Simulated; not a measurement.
# Al3Zn2As3Se2: the cost of one run

Program: an electronic-structure code. Level of theory: DFT PBE, scalar-relativistic, plane waves, PAW. These are calculated values, not measurements.

5 further runs of the same task are left out: 5 set aside as unsound or not needed.

## (1) Starting point

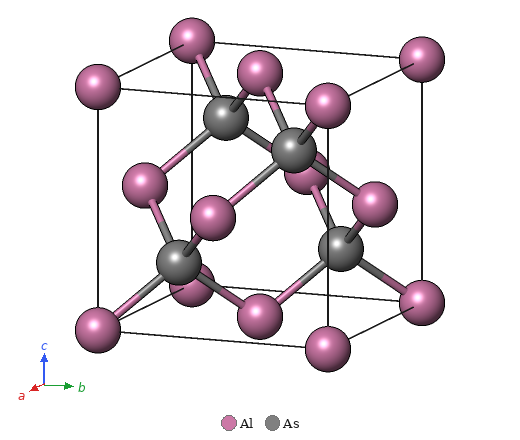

Start, viewed slightly off an axis; aluminium pink, arsenic grey. Atoms on the faces are drawn again on the opposite ones. The cell drawn here is the conventional one.

Structure file:

```cif
data_structure
_symmetry_space_group_name_H-M 'P 1'
_symmetry_Int_Tables_number 1
_cell_length_a 4.0502
_cell_length_b 4.0502
_cell_length_c 4.0502
_cell_angle_alpha 60.000
_cell_angle_beta 60.000
_cell_angle_gamma 60.000
_cell_volume 46.98
loop_
_atom_site_label
_atom_site_type_symbol
_atom_site_fract_x
_atom_site_fract_y
_atom_site_fract_z
_atom_site_occupancy
Al1 Al 0.00000 0.00000 0.00000 1
As1 As 0.25000 0.25000 0.25000 1
```

It goes back to an entry of the Materials Project.

It is the result of an earlier relaxation at this level (volume 23.49 Å³/atom; gap on the mesh: 1.50 eV).

## (2) Building the stack

4 atoms of ZnSe (111) lie on 6 atoms of AlAs (111), repeated as a superlattice. The planes that meet are As and Zn at one interface, Al and Se at the other. The film is shifted by (0.5, 0.5) of the plane's vectors.

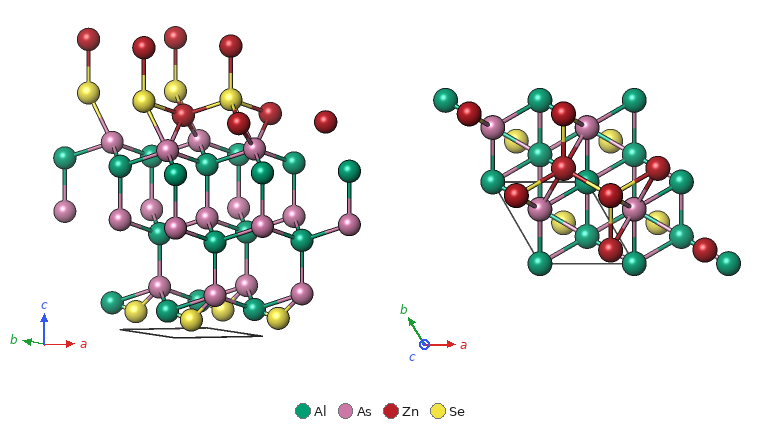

The stack as built, seen from the side (left, normal up) and from above (right); aluminium teal, arsenic pink, zinc red, selenium yellow. 2×2 surface cells are drawn, with atoms on the cell's edges repeated; the outline under the slab is one cell, and the vacuum is left out.

## (3) Relaxing the stack

The input, input.yaml:

```yaml
crystal:
  lattice:
    - [4.0502457815, 0.0, 0.0]
    - [-2.0251228907, 3.5076157383, 0.0]
    - [0.0, 0.0, 13.3506542792]
  atoms:
    - { symbol: Al, position: [0.3333333333, 0.6666666667, 0.037451348] }
    - { symbol: As, position: [0.6666666667, 1.3333333333, 0.0993773736] }
    - { symbol: Al, position: [0.6666666667, 1.3333333333, 0.2851554503] }
    - { symbol: As, position: [1.0, 2.0, 0.3470814758] }
    - { symbol: Al, position: [1.0, 2.0, 0.5328595525] }
    - { symbol: As, position: [1.3333333333, 2.6666666667, 0.5947855781] }
    - { symbol: Zn, position: [1.8333333333, 3.1666666667, 0.7003983795] }
    - { symbol: Se, position: [2.1666666667, 3.8333333333, 0.7624159791] }
    - { symbol: Zn, position: [2.1666666667, 3.8333333333, 0.9484687779] }
    - { symbol: Se, position: [2.5, 4.5, 1.0104863775] }
basis:
  ecutwfc: 420
kpoints:
  mp_grid: { grid: [9, 9, 2] }
hamiltonian:
  xc: pbe
scf:
  occupations: { method: gaussian, width: 0.05 }
output:
  forces: true
  stress: true
  eigenvalues: true
  populations: true
  write_density: true
  write_potential: true
  elf: true
  volumetric_format: npy
relax:
  adjacent_minimum: "off"
  f_tol: 0.02
  max_steps: 70
  cell: { fix: [a, b, gamma, alpha, beta], stress_tol: 0.15 }
```

On the command line:

```sh
dft run input.yaml --threads 4 --pin off --max-ram 8192MiB --backend cpu --events-out ev --progress --plain --runs-dir out
```

What time and memory should one allow on 4 threads of Arm Neoverse V2, shared host?

About 6.7 min, with a peak of 1 GiB.
